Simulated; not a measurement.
# Single-point calculation, with input and output: C₃H₆As₂O₃Ru (charge −1)

The run: single-point calculation of C₃H₆As₂O₃Ru (Ru(AsH3)2(CO)3), charge −1, multiplicity 2. Method and program: UKS PBE-D4/def2-SVP.

The geometry comes from this level: PBE0-D4/def2-SVP.

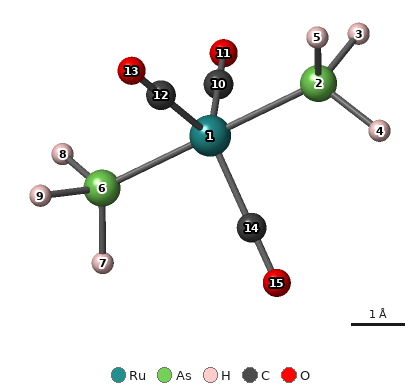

The input geometry (ball-and-stick view, seen at a tilt; atoms are numbered from 1 in the order of the input). Sticks mark near contacts.

**Input**
```yaml
crystal:
  periodic: [false, false, false]
  atoms:
    - {symbol: Ru, position_ang: [-0.000147, -0.000127, -0.002175]}
    - {symbol: As, position_ang: [0.002741, -0.008010, 2.403136]}
    - {symbol: H, position_ang: [1.309042, 0.174355, 3.142729]}
    - {symbol: H, position_ang: [-0.488663, -1.233263, 3.140704]}
    - {symbol: H, position_ang: [-0.808850, 1.027355, 3.148829]}
    - {symbol: As, position_ang: [-0.002144, 0.008204, -2.407775]}
    - {symbol: H, position_ang: [-0.039808, -1.306141, -3.154379]}
    - {symbol: H, position_ang: [1.156137, 0.637481, -3.148464]}
    - {symbol: H, position_ang: [-1.125098, 0.701341, -3.145868]}
    - {symbol: C, position_ang: [1.883925, 0.331758, -0.000144]}
    - {symbol: O, position_ang: [3.018523, 0.534229, 0.006587]}
    - {symbol: C, position_ang: [-1.229959, 1.465244, 0.006599]}
    - {symbol: O, position_ang: [-1.972854, 2.346337, 0.017110]}
    - {symbol: C, position_ang: [-0.655245, -1.797544, -0.005153]}
    - {symbol: O, position_ang: [-1.047600, -2.881228, -0.001734]}
basis:
  gaussian: {orbitals: def2-SVP, initial_orbitals: start.molden}
total_charge: -1
magnetization: {spin_polarized: true, initial_magnetization: 1}
hamiltonian: {xc: pbe, dispersion: d4}
scf: {omitted_lower_state_checks: [starts]}
output: {orbitals: {seedname: orbitals}}
```

Machine: 4 threads of Arm Neoverse V2, 23 GiB of memory available, shared host.

Command:
```bash
dft run in.yaml --threads 4 --pin off --events-out ev --progress --plain --max-ram 4787MiB
```

**The program's output**
```
Functional definition: PBE
  name "PBE"
  cite "Perdew, Burke & Ernzerhof, Phys. Rev. Lett. 77, 3865 (1996) doi:10.1103/PhysRevLett.77.3865"
  parent pbe
  parameter kappa = 0.804
  parameter beta = 0.06672455060314922
  exchange = pbe_x(kappa = kappa, mu = beta*pi^2/3)
  correlation = pbe_c(beta = beta)
these checks for a lower state are left out or cut short: starts
2276 factors; their error is unknown
mean field evaluation 1: about -133567.3156 eV, gradient 7.2e0 eV
mean field evaluation 2: about -133567.5797 eV, gradient 3.4e-1 eV
mean field evaluation 4: about -133567.4858 eV, gradient 2.0e-2 eV
mean field evaluation 8: about -133567.4859 eV, gradient 4.1e-5 eV
mean field -133567.48585510 eV, -4908.5145698812 hartree, gradient 9.3e-6 eV, S^2 0.752001; 0 other end points of the search recorded, 0 dependent functions left out
reference -133567.48593000 eV, -4908.5145726339 hartree; 66, 65 occupied and 143, 144 virtual orbitals, 2276 factors
Total energy: -133568.14783090 eV, -4908.5388970433 hartree
Checks for a lower state left out: starts
```

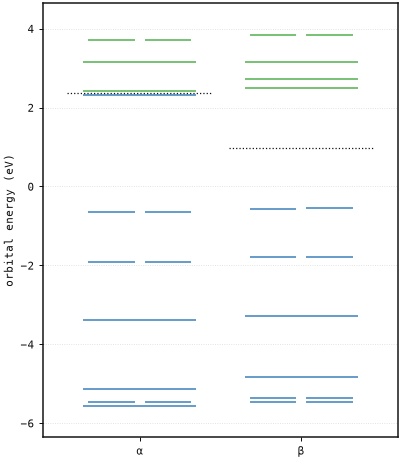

Orbital energies near the frontier for α and β spins; the dotted line parts filled from empty levels, and levels within 0.02 eV of each other stand side by side. α: highest filled 2.31 eV, lowest empty 2.43 eV, 0.12 eV apart; β: highest filled −0.56 eV, lowest empty 2.50 eV, 3.06 eV apart.

**Key numbers**

| quantity | value |
| --- | --- |
| outcome | converged |
| total energy | −133568.1478 eV |
| mean-field energy | −133567.4859 eV |
| dispersion energy | −0.6619 eV |
| ⟨S²⟩ | 0.752 |
| SCF solution under orbital rotations | stable |
| HOMO (either spin) | 2.31 eV |
| LUMO (either spin) | 2.43 eV |
| wall time | 9.5 s (CPU time 36 s) |
| peak memory | 0.46 GiB |

**Notes**

The highest filled orbital lies above zero: either the extra electron isn't bound at this level, or the self-interaction error of the functional lifts the level.
